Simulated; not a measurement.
# Pb_Al in AlGaN2 (P3m1): charge-transition levels and formation energies

Aim: at which Fermi levels does Pb_Al in AlGaN2 (P3m1) change its charge? The model is a cell of 72 host atoms with 1 Al taken out and 1 Pb put in.

Calculated with an electronic-structure code; place-levels on PBEsol runs: charge-transition levels and formation energies with image-charge correction and potential alignment at the atomic sites.

### Step 1. The structure

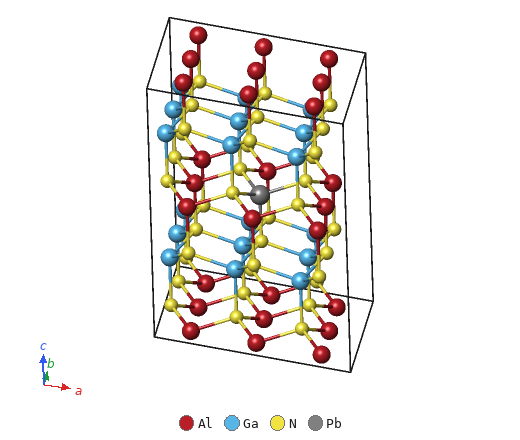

The cell as given, from a free direction (aluminium red, gallium blue, nitrogen yellow, lead grey). Some periodic images of atoms are drawn too.

The cell holds 72 atoms: 17 Al, 18 Ga, 36 N and 1 Pb. Its edges and angles: a = 9.440 Å, b = 9.440 Å, c = 10.193 Å, α = 90.0°, β = 90.0°, γ = 120.0°. It derives from AlGaN2 (space group P3m1). Nearest the centre at fractional (0.667, 0.667, 0.500): Pb65 at 0.00 Å, N68 at 1.90 Å, N47 at 1.91 Å, N71 at 1.91 Å, N39 at 1.91 Å, Ga46 at 3.12 Å, Ga70 at 3.12 Å, Ga38 at 3.12 Å.

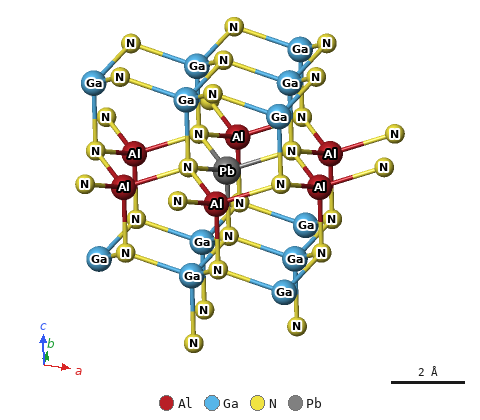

The atoms within 5 Å of the centre.

Structure file:

```xyz
72
Lattice="9.4401 0.0000 0.0000 -4.7200 8.1753 0.0000 0.0000 0.0000 10.1926" Properties=species:S:1:pos:R:3 pbc="T T T"
Al    0.0000    0.0000    5.0939
Ga    1.5733    0.9084    2.5339
N     1.5733    0.9084    0.5736
N     0.0000    0.0000    3.1959
Al    0.0000    0.0000   10.1902
Ga    1.5733    0.9084    7.6302
N     1.5733    0.9084    5.6700
N     0.0000    0.0000    8.2923
Al   -1.5733    2.7251    5.0939
Ga    0.0000    3.6335    2.5339
N     0.0000    3.6335    0.5736
N    -1.5733    2.7251    3.1959
Al   -1.5733    2.7251   10.1902
Ga    0.0000    3.6335    7.6302
N     0.0000    3.6335    5.6700
N    -1.5733    2.7251    8.2923
Al   -3.1467    5.4502    5.0939
Ga   -1.5733    6.3586    2.5339
N    -1.5733    6.3586    0.5736
N    -3.1467    5.4502    3.1959
Al   -3.1467    5.4502   10.1902
Ga   -1.5733    6.3586    7.6302
N    -1.5733    6.3586    5.6700
N    -3.1467    5.4502    8.2923
Al    3.1467    0.0000    5.0939
Ga    4.7200    0.9084    2.5339
N     4.7200    0.9084    0.5736
N     3.1467    0.0000    3.1959
Al    3.1467    0.0000   10.1902
Ga    4.7200    0.9084    7.6302
N     4.7200    0.9084    5.6700
N     3.1467    0.0000    8.2923
Al    1.5733    2.7251    5.0939
Ga    3.1467    3.6335    2.5339
N     3.1467    3.6335    0.5736
N     1.5733    2.7251    3.1959
Al    1.5733    2.7251   10.1902
Ga    3.1467    3.6335    7.6302
N     3.1467    3.6335    5.6700
N     1.5733    2.7251    8.2923
Al    0.0000    5.4502    5.0939
Ga    1.5733    6.3586    2.5339
N     1.5733    6.3586    0.5736
N     0.0000    5.4502    3.1959
Al    0.0000    5.4502   10.1902
Ga    1.5733    6.3586    7.6302
N     1.5733    6.3586    5.6700
N     0.0000    5.4502    8.2923
Al    6.2934    0.0000    5.0939
Ga    7.8667    0.9084    2.5339
N     7.8667    0.9084    0.5736
N     6.2934    0.0000    3.1959
Al    6.2934    0.0000   10.1902
Ga    7.8667    0.9084    7.6302
N     7.8667    0.9084    5.6700
N     6.2934    0.0000    8.2923
Al    4.7200    2.7251    5.0939
Ga    6.2934    3.6335    2.5339
N     6.2934    3.6335    0.5736
N     4.7200    2.7251    3.1959
Al    4.7200    2.7251   10.1902
Ga    6.2934    3.6335    7.6302
N     6.2934    3.6335    5.6700
N     4.7200    2.7251    8.2923
Pb    3.1467    5.4502    5.0939
Ga    4.7200    6.3586    2.5339
N     4.7200    6.3586    0.5736
N     3.1467    5.4502    3.1959
Al    3.1467    5.4502   10.1902
Ga    4.7200    6.3586    7.6302
N     4.7200    6.3586    5.6700
N     3.1467    5.4502    8.2923
```

The host's dielectric constants go in as inputs: (5.11, 5.11, 5.28) for the electrons alone, (9.11, 9.11, 10.27) with the ions, from a response run on this crystal (DFPT, PBEsol) at that run's own cell.

The cell's shortest repeat is 9.4 Å.

### Step 2. What was run first

Levels follow from differences of total energies between charge states, each relaxed by itself.

Random displacements of about 0.05 Å break the site symmetry at the start, so that the relaxation can reach a distorted minimum if there is one. Forces are taken at one point at (¼, ¼, ¼). The cell holds 1 electron more than the neutral one, with a uniform background that keeps it neutral on the whole.

The sampling was tested on the host first: at the k-points planned (1x1x1 shifted 0.25 0.25 0.25) its energy lies -0.020 eV an atom from the dense-mesh value, under the bound of 0.02 eV set for this test; that bounds the host's error, not the defect's.

One of the inputs; charge, spin and start change from state to state.

File qm1.relax/input.yaml:

```yaml
crystal:
  lattice:
    - [3.14668549, 0.0, 0.0]
    - [-1.57334275, 2.72510957, 0.0]
    - [0.0, 0.0, 5.09631801]
  atoms:
    - { symbol: Al, position: [0.0, 0.0, 0.99952902] }
    - { symbol: Ga, position: [0.66666667, 0.33333333, 0.4972043] }
    - { symbol: "N", position: [0.66666667, 0.33333333, 0.11255905] }
    - { symbol: "N", position: [0.0, 0.0, 0.62710764] }
  supercell: [3, 3, 2]
  defects: [{ substitution: { at: 64, symbol: Pb } }]
total_charge: -1
basis:
  ecutwfc: 420
  xc_grid: 2
hamiltonian:
  xc: pbesol
kpoints:
  mp_grid: { grid: [1, 1, 1], shift: [0.25, 0.25, 0.25] }
scf:
  occupations: { method: fixed }
  max_iter: 60
output:
  forces: true
  charged_corrections: { epsilon: [5.11, 5.11, 5.28], static_epsilon: [9.11, 9.11, 10.27] }
relax:
  f_tol: 0.02
  max_steps: 80
  random_displacement: { amplitude: 0.05, seed: 6110 }
checkpoint:
  write: "../qm1.relax.run"
  compress: false
  write_wavefunctions: true
  write_every: 100000
```

Command:

```bash
$ dft run input.yaml --threads 4 --pin off --max-ram 7536MiB --backend cpu --events-out ev --progress --plain --runs-dir out
```

Defect states can disperse in a cell of this size, so the energy is taken again at a 2×2×2 shifted mesh, on the relaxed structure.

The run of this state that the levels use, under PBEsol:

File qm1.point/input.yaml:

```yaml
crystal:
  checkpoint: "../qm1.relax.run"
  host: checkpoint
total_charge: -1
basis:
  ecutwfc: 420
  xc_grid: 2
hamiltonian:
  xc: pbesol
kpoints:
  mp_grid: { grid: [2, 2, 2], shift: [0.5, 0.5, 0.5] }
scf:
  occupations: { method: fermi_dirac, width: 0.01 }
  max_iter: 60
output:
  forces: true
  eigenvalues: true
  charged_corrections:
    epsilon: [5.11, 5.11, 5.28]
    static_epsilon: [9.11, 9.11, 10.27]
    defect_position: [0.666667, 0.666667, 0.499765]
  eigenstates: { localisation: true }
  populations: true
  band_densities: [{ bands: [v1, v1] }, { bands: [c1, c1] }]
  write_density: true
  write_potential: true
  volumetric_format: npy
checkpoint:
  read: "../qm1.relax.run"
  write: "../qm1.point.run"
  compress: false
  write_wavefunctions: false
  write_every: 100000
```

Relaxations under PBEsol at one point at (¼, ¼, ¼); times on 4 threads of Arm Neoverse V2, shared host:

```tsv
charge	moment (μB)	occupations	outcome	steps	largest displacement against the far atoms (Å)	time
−1	0	fixed	converged	11	0.93	2.1 min
0	1	fixed	converged	9	0.42	3.7 min
```

Single points under PBEsol at a 2×2×2 shifted mesh; times on 4 threads of Arm Neoverse V2, shared host:

```tsv
charge	moment (μB)	occupations	outcome	time
−1	0	fermi-dirac	converged	83 s
0	1	fermi-dirac	converged	3.1 min
```

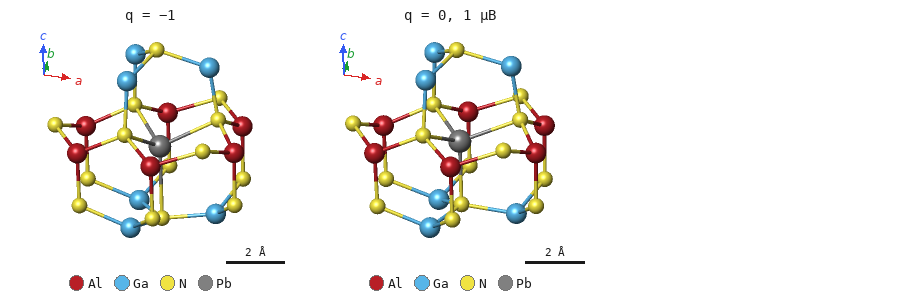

The structures near the centre after relaxation with PBEsol, by charge.

Distances (Å) from Pb65 to the nearest atoms after relaxation with PBEsol:

```tsv
charge	moment (μB)	1.	2.	3.	4.	5.	6.
−1	0	N 2.27	N 2.28	N 2.28	N 2.62	Ga 3.10	Ga 3.10
0	1	N 2.22	N 2.23	N 2.23	N 2.26	Al 3.18	Al 3.18
```

### Step 3. Placing the levels, PBEsol

A charged cell interacts with its images and the background, and its potential has another zero than the host's. place-levels removes the first by a point-charge model, screened by the static dielectric constant since the ions have relaxed around the charge, and the second by comparing potentials at atoms far from the defect.

The host is a run of the defect-free crystal in the same cutoffs, grids and k-points, so that basis and sampling errors cancel in part in the differences. Its band edges come from a run of the primitive cell that searches the zone for them. The host is run in a cell of 36 atoms on a matching mesh. Chemical potentials are energies per atom of Al (fcc) and Pb (fcc), run with the same functional and cutoff.

File levels.point.yaml:

```yaml
host:
  run: host.point.run
  levels_from: { run: edges.point.run }
states: [qm1.point.run, q0_M1.point.run]
geometry_from:
  qm1.point.run: qm1.relax.run
  q0_M1.point.run: q0_M1.relax.run
  host.point.run: host.relax.run
chemical_potentials:
  Al:
    energy: -524.553864
    dataset: <sha256 of the dataset>
  Pb:
    energy: -11754.942211
    dataset: <sha256 of the dataset>
epsilon: [5.11, 5.11, 5.28]
static_epsilon: [9.11, 9.11, 10.27]
vertical:
  - { from: qm1.point.run, to: qm1.point_neutral.run }
```

Command:

```bash
$ dft place-levels levels.point.yaml -- --threads 4 --pin off --max-ram 7536MiB
```

Numbers of over 12 decimals in the logs are rounded to 6 here.

The program printed:

```text
[... repeated set-up lines and file paths are left out, and long positions are rounded to six places ...]
(0/-1) 2.258 eV above the valence edge, 0.557 eV under the conduction edge
formation energy of charge 0: +6.403 eV with the Fermi level at the valence edge
formation energy of charge -1: +8.661 eV with the Fermi level at the valence edge
vertical -1 to 0: no energy, since no alignment is typed
  the change from vertical[0].from (qm1.point.run) to vertical[0].to (qm1.point_neutral.run): by its potential at epsilon [5.11, 5.11, 5.28] it stands at 0.642 0.691 0.488, with an rms radius of about 2.4 Å (1.1 1.1 1.9 Å across the planes of the cell's [...]
  edges by pbesol of host.levels_from (edges.point.run), its mesh sampled to repeats of 30.58 Å (the valence edge +0.089 eV and the conduction edge -0.757 eV from those of the host's own run), gap 2.815 eV; the host is sampled to repeats of 18.88 Å
  the defect's cells are sampled to repeats of 18.88 Å, like sampling
  charge 0: +0.000 eV for its dipole among its images, +0.000 omitted
  charge -1: -101731.2718 eV with its correction of -0.130 eV, at epsilon [9.11, 9.11, 10.27], aligned at sites: +0.3649 eV, mean over 33 atomic sites at or beyond 4.72 Å from the host's site at [0.6668, 0.6666, 0.4997] by the defect at [0.6667, 0.6667, [...]
  of states[1] (q0_M1.point.run): its displacements don't fall off away from the defect: farther atoms stand 0.017 Å off the host's places. [...]
  of states[0] (qm1.point.run): it parts from the run at its places by a charge that spreads by about 1.9 Å along one vector (1.8 Å or more is wide), by its potential at epsilon [5.11, 5.11, 5.28], taken for that of held ions (one typed too small widens it), [...]
  of vertical[0].from (qm1.point.run): it parts from the run at its places by a charge that spreads by about 1.9 Å along one vector (1.8 Å or more is wide), by its potential at epsilon [5.11, 5.11, 5.28], taken for that of held ions (one typed too small [...]
```

The job ended after 0.22 s (4 threads of Arm Neoverse V2, shared host).

Levels between the charges placed, in eV above the valence top:

```tsv
	gap (eV)	(0/−1)
PBEsol	2.82	2.26
```

Corrections by state:

```tsv
charge	moment (μB)	image terms and alignment (eV)	band filling (eV)	ε used	over the lowest of its charge, as the program ranks them, band filling apart (eV)
0	1.0	0.000	-	-	0.000
−1	0.0	-0.130	-	principal values (9.11, 9.11, 10.27)	0.000
```

The charged structures listed were also run neutral, and place-levels reads from each pair, by the potential or the spins, how wide the charge is by which they differ; that can be the carrier of either run.

```tsv
charge	rms radius (Å)	spread where it is widest against the cell (Å)	wide from (Å)	reading
−1	2.4	1.86	1.77	wide
```

The neutral runs of these pairs need not share the spin of the lowest neutral state, and very wide values only mean spread over the cell.

From the program's caveats on the states, each cut to its opening words:

- charge 0 (1 μB): its displacements don't fall off away from the defect: farther atoms stand 0.017 Å off the host's places
- charge −1: it parts from the run at its places by a charge that spreads by about 1.9 Å along one vector (1.8 Å or more is wide), by its potential at epsilon [5.11, 5.11, [...]

Chemical potentials of the elements' reference phases, run alike. Formation energy by charge state (elemental references; gap 2.82 eV):

```tsv
charge	at valence top (eV)	at conduction bottom (eV)	correction included (eV)
0	6.40	6.40	0.00
−1	8.66	5.85	-0.13
```

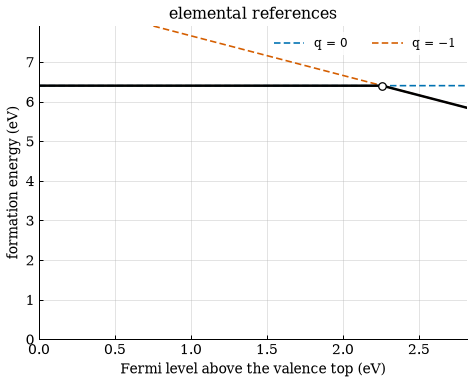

Formation energy against Fermi level; the thick line follows the lowest charge state and circles mark the transition levels.

### Step 4. Effect of the sampling

The relaxations' own energies give the levels at their sampling, for comparison.

File levels.relax_mesh.yaml:

```yaml
host:
  run: host.relax.run
  levels_from: { run: edges.relax.run }
states: [qm1.relax.run, q0_M1.relax.run]
chemical_potentials:
  Al:
    energy: -524.553864
    dataset: <sha256 of the dataset>
  Pb:
    energy: -11754.942211
    dataset: <sha256 of the dataset>
```

Command:

```bash
$ dft place-levels levels.relax_mesh.yaml -- --threads 4 --pin off --max-ram 7536MiB
```

The program printed:

```text
(0/-1) 2.356 eV above the valence edge, 0.459 eV under the conduction edge
formation energy of charge 0: +6.429 eV with the Fermi level at the valence edge
formation energy of charge -1: +8.785 eV with the Fermi level at the valence edge
  edges by pbesol of host.levels_from (edges.relax.run), its mesh sampled to repeats of 30.58 Å (the valence edge +0.271 eV and the conduction edge -1.335 eV from those of the host's own run), gap 2.815 eV; the host is sampled to repeats of 13.89 Å
[... the lines on each state left out ...]
```

The job ended after 0.11 s (4 threads).

Levels between neighbouring charges, in eV above the valence top:

```tsv
	gap (eV)	(0/−1)
one point at (¼, ¼, ¼)	2.82	2.36
a 2×2×2 shifted mesh	2.82	2.26
```

Going from one point at (¼, ¼, ¼) to a 2×2×2 shifted mesh moves the levels that carry no band-filling term by up to 0.10 eV and formation energies against the elements by up to 0.12 eV.

### Step 5. Levels against the band edges, r2SCAN

r2SCAN on the same structure is run to see how far the result rests on the functional, though not on the errors that semilocal functionals share; the sampling changes too, to one point at (¼, ¼, ¼), so differences hold both changes.

File qm1.r2scan/input.yaml:

```yaml
crystal:
  checkpoint: "../qm1.relax.run"
  host: checkpoint
total_charge: -1
basis:
  ecutwfc: 500
  xc_grid: 2
hamiltonian:
  xc: r2scan
kpoints:
  mp_grid: { grid: [1, 1, 1], shift: [0.25, 0.25, 0.25] }
scf:
  occupations: { method: fermi_dirac, width: 0.01 }
  max_iter: 60
output:
  forces: true
  eigenvalues: true
  charged_corrections:
    epsilon: [5.11, 5.11, 5.28]
    static_epsilon: [9.11, 9.11, 10.27]
    defect_position: [0.666667, 0.666667, 0.499765]
checkpoint:
  write: "../qm1.r2scan.run"
  compress: false
  write_wavefunctions: false
  write_every: 100000
```

Run time: 29 s. Hardware: 4 threads; peak memory 2.1 GiB.

File levels.r2scan.yaml:

```yaml
host:
  run: host.r2scan.run
states: [qm1.r2scan.run, q0_M1.r2scan.run]
geometry_from:
  qm1.r2scan.run: qm1.relax.run
  q0_M1.r2scan.run: q0_M1.relax.run
  host.r2scan.run: host.relax.run
chemical_potentials:
  Al:
    energy: -540.416008
    dataset: <sha256 of the dataset>
  Pb:
    energy: -11920.854236
    dataset: <sha256 of the dataset>
```

Command:

```bash
$ dft place-levels levels.r2scan.yaml -- --threads 4 --pin off --max-ram 7536MiB
```

The program printed:

```text
Error: geometry_from (host.relax.run): name the neutral relaxation on whose last places the host stands, to 0.0002 Å
```

It took 0.04 s on 4 threads.

The input was rejected at the start.

The program's message: “Error: geometry_from (host.relax.run): name the neutral relaxation on whose last places the host stands, to 0.0002 Å”

### Step 6. What came out

| Quantity | Value |
| --- | --- |
| gap of the host | 2.82 eV (PBEsol) |
| level (0/minus 1) | 2.26 eV above the valence top |
| lowest of the charges placed, just above the valence top (0.02 eV) | 0 |
| lowest of the charges placed, just below the conduction bottom (0.02 eV) | −1 |
| lowest formation energy at mid-gap of the charges run, elemental references | 6.40 eV |

**Reading.** Of the charges placed (−1 and 0), the lowest changes at 2.26 eV (0/−1) above the valence top, in a gap of 2.82 eV. Charges above 0 and below −1 were not placed, so these runs say nothing of levels that involve them. States placed: 0 at 1 μB; −1 at 0 μB. Other spin states or structures, where not listed, weren't placed. Pb is taken at its element; compounds, which aren't counted here, bound the chemical potentials and would shift these formation energies. Going from one point at (¼, ¼, ¼) to a 2×2×2 shifted mesh moves the levels that carry no band-filling term by up to 0.10 eV and formation energies against the elements by up to 0.12 eV. Keep in mind: PBEsol makes the gap too small and tends to spread out bound carriers; where a gas molecule sets a chemical potential or the host's formation energy, its binding is uncorrected; spin–orbit coupling, which can matter with heavy atoms, is left out; force components of up to 0.11 eV/Å remain in a run at the final settings.

[Logs are printed without paths, hosts, clocks, repeated set-up lines and the standing remarks that a program may print on its own settings, such as how far it seeks lower states.]

[Hosts, paths, dates, database ids (printed as entryN), source tags and the programs' standing remarks are cut or masked in the printed files.]

[Where a table of states has a column of steps, it counts the stored structures, which are thinned; the runs took as many ionic steps or more.]

[A defect's name tells the site on which it was built; relaxed atoms can leave that site.]

[For some hosts the program warned that the k-mesh of the response run may be too coarse for force constants and the static dielectric constant; such warnings are not shown here.]
